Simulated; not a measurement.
## SiO2 (P4_32_12): G0W0 levels on several kinds of atomic data

Aim: G0W0 levels of SiO2 (P4_32_12) at Γ with PAW set soft_1, hard PAW, norm-conserving and all-electron data.

Calculated with an electronic-structure code; G0W0 on LDA, plane waves, several kinds of atomic data.

## 1. Set-up

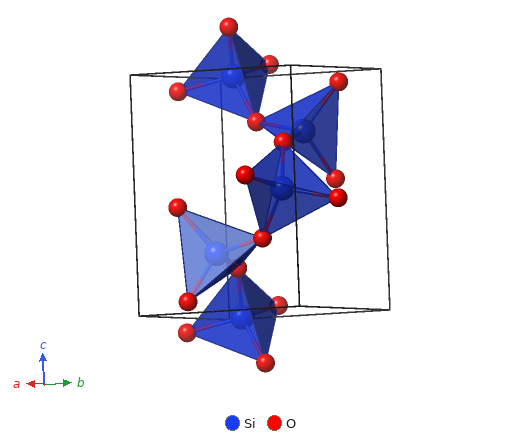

The cell as given, slightly off an axis (silicon blue, oxygen red). Some periodic images of atoms are drawn too.

The cell and positions come from the Crystallography Open Database and are kept as given unless a step says otherwise.

## 2. PAW set soft_1 data

Now the one-shot GW correction: screening in the RPA, then the self-energy of the levels asked for. This step takes PAW set soft_1 files.

This step: G0W0 on LDA, plane waves, PAW; PAW set soft_1.

input.yaml

```yaml
crystal:
  lattice:
    - [4.9329, 0.0, 0.0]
    - [0.0, 4.9329, 0.0]
    - [0.0, 0.0, 6.4645]
  atoms:
    - { symbol: Si, position: [0.817705, 0.817705, 0.5] }
    - { symbol: Si, position: [0.682295, 0.317705, 0.25] }
    - { symbol: Si, position: [0.182295, 0.182295, 0.0] }
    - { symbol: Si, position: [0.317705, 0.682295, 0.75] }
    - { symbol: O, position: [0.26834, 0.36457, 0.80193] }
    - { symbol: O, position: [0.13543, 0.76834, 0.55193] }
    - { symbol: O, position: [0.73166, 0.63543, 0.30193] }
    - { symbol: O, position: [0.86457, 0.23166, 0.05193] }
    - { symbol: O, position: [0.76834, 0.13543, 0.44807] }
    - { symbol: O, position: [0.63543, 0.73166, 0.69807] }
    - { symbol: O, position: [0.23166, 0.86457, 0.94807] }
    - { symbol: O, position: [0.36457, 0.26834, 0.19807] }
kpoints:
  mp_grid: { grid: [2, 2, 2] }
hamiltonian:
  xc: lda
  pseudopotentials: { kind: paw, paw: { folder: soft_1 }, xc_functional: pbe }
scf:
  occupations: { method: fixed }
gw:
  n_empty_bands: 656
  ecut_chi: 150.0
  qp_bands: [v6, c3]
  qp_kpoints: [[0, 0, 0]]
  screening: { model: contour_deformation }
```

On the command line:

```
$ dft run input.yaml --threads 2 --pin off --max-ram 73728MiB --backend cuda --events-out ev --progress --plain --runs-dir out --devices 1 --max-vram 13GiB
```

Numbers of over 12 decimals in the logs are rounded to 6 here.

The log of the run:

```text
GPUs: using 1 of 1 available (devices: 1).
Engine: dft, x86_64-unknown-linux-gnu
Pseudopotentials: kind: paw
Pseudopotential: Si, paw, valence charge 4, recommended cutoff 420 eV (normal), soft_1/Si.paw
Pseudopotential: O, paw, valence charge 6, recommended cutoff 420 eV (normal), soft_1/O.paw
Functional definition: SPW92
  exchange = slater_x
  correlation = pw_c
device memory: the entry about to start is reckoned to put 1.6 GiB on a device that reports 52.2 GiB free (of which the cap on the GPU budget leaves the run 13.0 GiB)
GPU FFT provider: cuFFT
GPU libraries: cuBLAS 13.8.2, cuFFT 12.4.0, cuSOLVER 12.3.4
Crystal: 12 atoms, lattice volume = 157.304 Å³
Basis set: ecut = 420 eV, 3097 PW (Γ)
Bands: 44, of which v1, the nominal top of the filled ones, is band 32 counted from 1 (31 counted from 0)
Symmetry: 8 space group operations
Space group: P43212 (ITA 96), of the structure as read, at distance tolerance 5.4e-5 Å
k-points: 6 of 8
Non-local potential: Si, projectors of the file, l = 0: 2, l = 1: 2, l = 2: 1
Non-local potential: O, projectors of the file, l = 0: 2, l = 1: 2, l = 2: 1
PAW form: soft (Blöchl's): semilocal exchange-correlation on the pseudo side does not see the compensation charge
PAW frozen core: Si, regenerated for the run's functional, and the local potential with it (the file was generated under x = pbe(κ = 0.804, μ = 0.219515), c = pbe(β = 0.066725))
PAW frozen core: O, regenerated for the run's functional, and the local potential with it (the file was generated under x = pbe(κ = 0.804, μ = 0.219515), c = pbe(β = 0.066725))
PAW one-centre angular grid: Si, 110 points (default); XC on 64 Gauss nodes
PAW one-centre angular grid: O, 110 points (default); XC on 64 Gauss nodes
Initial density: superposition of atomic densities (chi_scale 0.1, normalization cell, long waves kept (reshape's long-wave potential 0.01 eV rms))
Initial wavefunctions: pseudopotential atomic-orbital guess
GPU buffer pool allocated for 58320 grid points (all kernels)
GPU transforms: local potential and band sums: pruned to the plane-wave sphere, on 36×36×45
Functional: x = slater, c = lda
SCF iter   1: F=—  HF=-6896.766069 eV  |F-HF|=—  |Δ(HF+E_count)|=         —  Δρ=1.21e-1  dr2=2.05e1  ethr=3.10e-3  ⟨swp⟩=4.7  Hψ=1079  notcnv=0  defer=52
preconditioner: auto → Resta (q_TF=auto, 2.349 Å⁻¹)  ε∞=2.8  [insulator: Δε(μ)=6.942 eV  Ē_g=17.753 eV  n_scr=36 (ndim 8)  ℏωp=23.7 eV  f_vac=0.038  ε∞_Penn≈2.8]
SCF iter   2: F=—  HF=-6890.995839 eV  |F-HF|=—  |Δ(HF+E_count)|=    5.77e0  Δρ=4.23e-2  dr2=1.15e0  ethr=3.10e-3  ⟨swp⟩=3.7  Hψ=667  notcnv=0  defer=50
SCF iter   3: F=—  HF=-6890.746466 eV  |F-HF|=—  |Δ(HF+E_count)|=   2.49e-1  Δρ=2.00e-2  dr2=3.58e-1  ethr=1.80e-3  ⟨swp⟩=2.0  Hψ=250  notcnv=0  defer=55
SCF iter   4: F=—  HF=-6890.667330 eV  |F-HF|=—  |Δ(HF+E_count)|=   7.91e-2  Δρ=1.46e-3  dr2=2.28e-3  ethr=5.59e-4  ⟨swp⟩=3.0  Hψ=429  notcnv=0  defer=58
SCF iter   5: F=—  HF=-6890.668737 eV  |F-HF|=—  |Δ(HF+E_count)|=   1.41e-3  Δρ=2.18e-4  dr2=1.02e-4  ethr=3.57e-6  ⟨swp⟩=2.2  Hψ=403  notcnv=0  defer=57
SCF iter   6: F=—  HF=-6890.668752 eV  |F-HF|=—  |Δ(HF+E_count)|=   1.50e-5  Δρ=4.82e-5  dr2=3.72e-6  ethr=1.59e-7  ⟨swp⟩=2.3  Hψ=414  notcnv=0  defer=57
SCF iter   7: F=-6890.668753 eV  HF=-6890.668753 eV  |F-HF|=2.78e-8  |Δ(HF+E_count)|=   1.44e-6  Δρ=6.38e-6  dr2=8.33e-8  ethr=1.56e-10  ⟨swp⟩=13.2  Hψ=1551  notcnv=0
SCF 1 converged in 7 iterations: F = -6890.668753 eV  dr2 = 8.33e-8
[...]
device memory: the entry about to start is reckoned to put 2.0 GiB on a device that reports 52.2 GiB free (of which the cap on the GPU budget leaves the run 13.0 GiB)
NSCF: frozen V_eff on 6 k-points
[...]
device memory: the entry about to start is reckoned to put 4.0 GiB on a device that reports 52.2 GiB free (of which the cap on the GPU budget leaves the run 13.0 GiB)
NSCF: frozen V_eff on 6 k-points
G₀W₀ screening: q 1/6
[... further progress lines ...]
SCF converged after 7 iterations
Free energy (F): -6890.668753 eV
Harris-Foulkes:  -6890.668753 eV  (|F-HF|=2.78e-8)
Internal energy: -6890.668753 eV  (E = F + TS)
E sigma→0 (E₀):  -6890.668753 eV
Fermi energy:    1.866569 eV
--- Per-component energies (eV) ---
  E_band       = -319.413346
  E_kinetic    = 1543.713712
  E_local      = -4055.894470  (includes V_loc(G=0)·N_el)
  E_nonlocal   = 527.850231
  E_hartree    = 1480.340557
  E_xc         = -789.843420
  E_vxc        = -920.166768  (∫ρ·V_xc dr)
  E_paw        = -3163.642366  (= ΣΔE_a)
  E_vpaw       = -375.600028  (= ΣTr[D̂ρ^β])
  E_aug_tail   = 0.006854  (compensation charges beyond the density's cutoff)
  E_ewald      = -2434.312545
  E_core_change = 1.112695  (= ΣΔE_core)
  E_smearing   = -0.000000  (= −TS)
  E_closure    = -0.000000  (closes the sum)
  Σ components = -6890.668753   (vs F -6890.668753, Δ=0.00e0)
--- Band table (eV; the first three rows and the last of 6) ---
  k-point 0: bands = [... 28 lower, 1.0229, 1.3959, 1.3959, 1.8666, 7.3456, 10.3796, 10.3796, 11.0020, ... 8 higher]
  k-point 1: bands = [... 28 lower, 1.1378, 1.1378, 1.4470, 1.4470, 8.7521, 8.7521, 10.7768, 10.7768, ... 8 higher]
  k-point 2: bands = [... 28 lower, 1.1357, 1.1357, 1.3232, 1.3232, 9.4624, 9.4624, 10.7358, 10.7358, ... 8 higher]
  k-point 5: bands = [... 28 lower, 1.3616, 1.3616, 1.3616, 1.3616, 10.6768, 10.6768, 10.6768, 10.6768, ... 8 higher]
--- G₀W₀: contour deformation, 6 samples at zero and on the imaginary axis and 1 off it, 8 q-points, 656 empty bands' worth ---
  eigenvalues of the whole cell's RPA ε∞ on this k-mesh (on a slab, of 1 + 4πα/V) = 2.3257, 2.4060, 2.4060; static W/v taken at q = 0 is 0.418858
    ik  band        ε_KS         Σx   Σc(E_QP)       V_xc       Z   E_QP_lin       E_QP  E_QP is
     0    27      0.5292   -25.6470     4.2802   -19.5518  0.7965    -1.3180    -1.2856  root
     0    28      0.5292   -25.6470     4.2802   -19.5518  0.7965    -1.3180    -1.2856  root
     0    29      1.0229   -26.4899     4.1781   -20.5832  0.7996    -0.7324    -0.7056  root
     0    30      1.3959   -26.7748     4.1809   -20.9056  0.7996    -0.3173    -0.2923  root
     0    31      1.3959   -26.7748     4.1809   -20.9056  0.7996    -0.3173    -0.2923  root
     0    32      1.8666   -26.7686     4.1370   -20.9826  0.8005     0.1945     0.2177  root
     0    33      7.3456    -7.8134    -3.5607   -12.8979  0.8605     8.8823     8.8694  root
     0    34     10.3796    -6.2859    -4.1256   -12.2214  0.8551    12.2117    12.1895  root
     0    35     10.3796    -6.2859    -4.1256   -12.2214  0.8551    12.2117    12.1895  root
```

Wall time 13 s (1 × NVIDIA H100 80GB HBM3 (shared by 6 runs) with 2 threads of AMD EPYC 7R13 (Zen 3), shared host); peak memory 1.4 GiB; 17 s of CPU time.

This step gave:

```yaml
bands_summed: 688
rpa_eps_infinity_on_this_mesh_eigenvalues: 2.326, 2.406, 2.406
plane_waves_in_the_screening_matrix: 633
q_points_in_the_mesh: 8
least_direct_g0w0_gap_on_the_computed_points: 8.652 eV
```

## 3. Hard PAW data

This step: G0W0 on LDA, plane waves, PAW.

input.yaml, as its differences from that of step 2:

```diff
@@ -22,3 +22,3 @@
   xc: lda
-  pseudopotentials: { kind: paw, paw: { folder: soft_1 }, xc_functional: pbe }
+  pseudopotentials: { kind: paw, source: dft }
 scf:
```

The log of the run:

```text
GPUs: using 1 of 1 available (devices: 1).
[...]
GPU FFT provider: cuFFT
GPU libraries: cuBLAS 13.8.2, cuFFT 12.4.0, cuSOLVER 12.3.4
Crystal: 12 atoms, lattice volume = 157.304 Å³
Basis set: ecut = 930 eV, 10137 PW (Γ)
Bands: 44, of which v1, the nominal top of the filled ones, is band 32 counted from 1 (31 counted from 0)
[... 1 set-up line left out ...]
[...]
k-points: 6 of 8
[...]
GPU buffer pool allocated for 259200 grid points (all kernels)
[...]
SCF iter   1: F=—  HF=-6896.867575 eV  |F-HF|=—  |Δ(HF+E_count)|=         —  Δρ=1.24e-1  dr2=2.10e1  ethr=3.10e-3  ⟨swp⟩=6.0  Hψ=1225  notcnv=0  defer=57
[...]
SCF iter   8: F=-6890.424019 eV  HF=-6890.424019 eV  |F-HF|=7.02e-10  |Δ(HF+E_count)|=   8.72e-8  Δρ=2.13e-6  dr2=6.46e-9  ethr=1.56e-10  ⟨swp⟩=15.7  Hψ=1467  notcnv=0
SCF 1 converged in 8 iterations: F = -6890.424019 eV  dr2 = 6.46e-9
[...]
NSCF: frozen V_eff on 6 k-points
[...]
G₀W₀ screening: q 1/6
[... further progress lines ...]
SCF converged after 8 iterations
Free energy (F): -6890.424019 eV
[...]
Internal energy: -6890.424019 eV  (E = F + TS)
E sigma→0 (E₀):  -6890.424019 eV
Fermi energy:    1.886680 eV
[...]
--- Band table (eV; the first three rows and the last of 6) ---
  k-point 0: bands = [... 28 lower, 1.0396, 1.4134, 1.4134, 1.8867, 7.3686, 10.3945, 10.3945, 11.0101, ... 8 higher]
  k-point 1: bands = [... 28 lower, 1.1548, 1.1548, 1.4659, 1.4659, 8.7748, 8.7748, 10.7915, 10.7915, ... 8 higher]
  k-point 2: bands = [... 28 lower, 1.1530, 1.1530, 1.3421, 1.3421, 9.4859, 9.4859, 10.7511, 10.7511, ... 8 higher]
  k-point 5: bands = [... 28 lower, 1.3802, 1.3802, 1.3802, 1.3802, 10.6941, 10.6941, 10.6941, 10.6941, ... 8 higher]
[...]
0    27      0.5470   -25.6175     4.2449   -19.5254  0.7964    -1.3337    -1.3002  root
     0    28      0.5470   -25.6175     4.2449   -19.5254  0.7964    -1.3337    -1.3002  root
     0    29      1.0396   -26.4763     4.1391   -20.5697  0.7996    -0.7559    -0.7278  root
     0    30      1.4134   -26.7714     4.1416   -20.8992  0.7995    -0.3434    -0.3171  root
     0    31      1.4134   -26.7714     4.1416   -20.8992  0.7995    -0.3434    -0.3171  root
     0    32      1.8867   -26.7682     4.0967   -20.9771  0.8005     0.1677     0.1923  root
     0    33      7.3686    -7.8052    -3.5601   -12.8879  0.8606     8.9041     8.8912  root
     0    34     10.3945    -6.1762    -4.1488   -12.1372  0.8550    12.2289    12.2066  root
     0    35     10.3945    -6.1762    -4.1488   -12.1372  0.8550    12.2289    12.2066  root
```

Run time: 25 s. Hardware: 1 × NVIDIA H100 80GB HBM3 (shared by 6 runs) with 2 threads; peak memory 2.1 GiB.

Numbers from this step:

```yaml
bands_summed: 688
rpa_eps_infinity_on_this_mesh_eigenvalues: 2.323, 2.403, 2.403
plane_waves_in_the_screening_matrix: 633
q_points_in_the_mesh: 8
least_direct_g0w0_gap_on_the_computed_points: 8.699 eV
```

## 4. Norm-conserving data

This step: G0W0 on LDA, plane waves, norm-conserving pseudopotentials.

input.yaml, as its differences from that of step 3:

```diff
@@ -22,3 +22,3 @@
   xc: lda
-  pseudopotentials: { kind: paw, source: dft }
+  pseudopotentials: { kind: nc }
 scf:
```

The log of the run:

```text
GPUs: using 1 of 1 available (devices: 1).
[...]
GPU FFT provider: cuFFT
GPU libraries: cuBLAS 13.8.2, cuFFT 12.4.0, cuSOLVER 12.3.4
Crystal: 12 atoms, lattice volume = 157.304 Å³
Basis set: ecut = 1142.878222 eV, 13835 PW (Γ)
Bands: 44, of which v1, the nominal top of the filled ones, is band 32 counted from 1 (31 counted from 0)
[... 1 set-up line left out ...]
[...]
k-points: 6 of 8
[...]
0    30      1.4062   -26.8485     4.1638   -20.9550  0.7996    -0.3496    -0.3234  root
     0    31      1.4062   -26.8485     4.1638   -20.9550  0.7996    -0.3496    -0.3234  root
     0    32      1.8765   -26.8442     4.1187   -21.0309  0.8006     0.1574     0.1819  root
     0    33      7.3979    -7.8758    -3.5559   -12.9682  0.8607     8.9474     8.9343  root
     0    34     10.4079    -6.2887    -4.1255   -12.2315  0.8556    12.2475    12.2252  root
     0    35     10.4079    -6.2887    -4.1255   -12.2315  0.8556    12.2475    12.2252  root
[key lines of the parts left out:]
SCF converged after 8 iterations
Free energy (F): -4074.602601 eV
Fermi energy:    1.876463 eV
```

The job ended after 23 s (1 × NVIDIA H100 80GB HBM3 (shared by 6 runs) with 2 threads; peak memory 2.4 GiB).

Numbers from this step:

```
bands summed                                 : 688
RPA ε∞ on this mesh (eigenvalues)            : 2.315, 2.394, 2.394
plane waves in the screening matrix          : 633
least direct G0W0 gap on the computed points : 8.752 eV
```

## 5. All-electron data

This step: G0W0 on LDA, plane waves, all-electron datasets made for the crystal.

input.yaml, as its differences from that of step 4:

```diff
@@ -22,3 +22,3 @@
   xc: lda
-  pseudopotentials: { kind: nc }
+  pseudopotentials: { kind: all_electron }
 scf:
```

The log of the run:

```text
GPUs: using 1 of 1 available (devices: 1).
[...]
GPU FFT provider: cuFFT
GPU libraries: cuBLAS 13.8.2, cuFFT 12.4.0, cuSOLVER 12.3.4
Crystal: 12 atoms, lattice volume = 157.304 Å³
Basis set: ecut = 2640 eV, 48487 PW (Γ)
Bands: 72, of which v1, the nominal top of the filled ones, is band 60 counted from 1 (59 counted from 0)
[... 1 set-up line left out ...]
[...]
k-points: 6 of 8
[...]
0    58      2.2847   -26.7854     4.1483   -20.9130  0.8004     0.5349     0.5608  root
     0    59      2.2847   -26.7854     4.1483   -20.9130  0.8004     0.5349     0.5608  root
     0    60      2.7575   -26.7746     4.1050   -20.9837  0.8012     1.0476     1.0717  root
     0    61      8.2417    -7.8185    -3.5985   -12.9015  0.8614     9.7383     9.7262  root
     0    62     11.2665    -6.2607    -4.1922   -12.1979  0.8562    13.0318    13.0115  root
     0    63     11.2665    -6.2607    -4.1922   -12.1979  0.8562    13.0318    13.0115  root
[key lines of the parts left out:]
SCF converged after 8 iterations
Free energy (F): -47764.705264 eV
Fermi energy:    2.757523 eV
```

It took 45 s on 1 × NVIDIA H100 80GB HBM3 (shared by 6 runs) with 2 threads; peak memory 5.9 GiB.

This step gave:

```yaml
bands_summed: 716
rpa_eps_infinity_on_this_mesh_eigenvalues: 2.336, 2.417, 2.417
plane_waves_in_the_screening_matrix: 633
least_direct_g0w0_gap_on_the_computed_points: 8.654 eV
```

## 6. The levels at Γ

LDA levels at Γ, in eV from the top filled level at Γ, which need not be the valence top:

```tsv
band	PAW set soft_1	hard PAW	norm-conserving	all-electron
v6	-1.337	-1.340	-1.337	-1.341
v5	-1.337	-1.340	-1.337	-1.341
v4	-0.844	-0.847	-0.847	-0.846
v3	-0.471	-0.473	-0.470	-0.473
v2	-0.471	-0.473	-0.470	-0.473
v1	0.000	0.000	0.000	0.000
c1	5.479	5.482	5.521	5.484
c2	8.513	8.508	8.531	8.509
c3	8.513	8.508	8.531	8.509
```

G0W0 levels at Γ, in eV from the top filled level at Γ, which need not be the valence top:

```tsv
band	PAW set soft_1	hard PAW	norm-conserving	all-electron
v6	-1.503	-1.492	-1.498	-1.505
v5	-1.503	-1.492	-1.498	-1.505
v4	-0.923	-0.920	-0.921	-0.924
v3	-0.510	-0.509	-0.505	-0.511
v2	-0.510	-0.509	-0.505	-0.511
v1	0.000	0.000	0.000	0.000
c1	8.652	8.699	8.752	8.655
c2	11.972	12.014	12.043	11.940
c3	11.972	12.014	12.043	11.940
```

Times are wall times on 1 × NVIDIA H100 80GB HBM3 (shared by 6 runs) with 2 threads of AMD EPYC 7R13 (Zen 3), shared host, good to a factor of about two.

```tsv
data	cutoff (eV)	plane waves	electrons	time	host memory (GiB)
PAW set soft_1	420	3097	64.0	13 s	1.4
hard PAW	930	10137	64.0	25 s	2.1
norm-conserving	1143	13835	64.0	23 s	2.4
all-electron	2640	48487	120.0	45 s	5.9
```

## 7. Summary of results

| Item | Value |
| --- | --- |
| PAW set soft_1 | direct gap at Γ 8.65 eV (start 5.48 eV) |
| hard PAW | direct gap at Γ 8.70 eV (start 5.48 eV) |
| norm-conserving | direct gap at Γ 8.75 eV (start 5.52 eV) |
| all-electron | direct gap at Γ 8.65 eV (start 5.48 eV) |
| settings | 2×2×2 mesh, 656 empty bands, screening to 150 eV |

What this shows: Against the all-electron run, the direct G0W0 gap at Γ differs by −0.003 eV (PAW set soft_1), +0.04 eV (hard PAW) and +0.10 eV (norm-conserving), and the starting gap by −0.01, −0.002 and +0.04 eV. The largest difference in any level is +0.10 eV, for c2 on norm-conserving data. All runs share mesh, empty bands and screening cutoff, which are modest; harder data converge more slowly in bands, so part of the differences is basis error.

[Paths, hosts, dates, memory and timing lines, banners, echoed tables and standing remarks are left out of the program output.]

[Logs are printed without paths, hosts, clocks, repeated set-up lines and the standing remarks that a program may print on its own settings, such as how far it seeks lower states.]

[Runs of the session that timed out or met a known fault of the program may be left out.]

[Cells called generated may have been cut or substituted from an entry of the Crystallography Open Database or the Materials Project.]

[Hosts, paths, dates, database ids (printed as entryN), source tags and the programs' standing remarks are cut or masked in the printed files.]
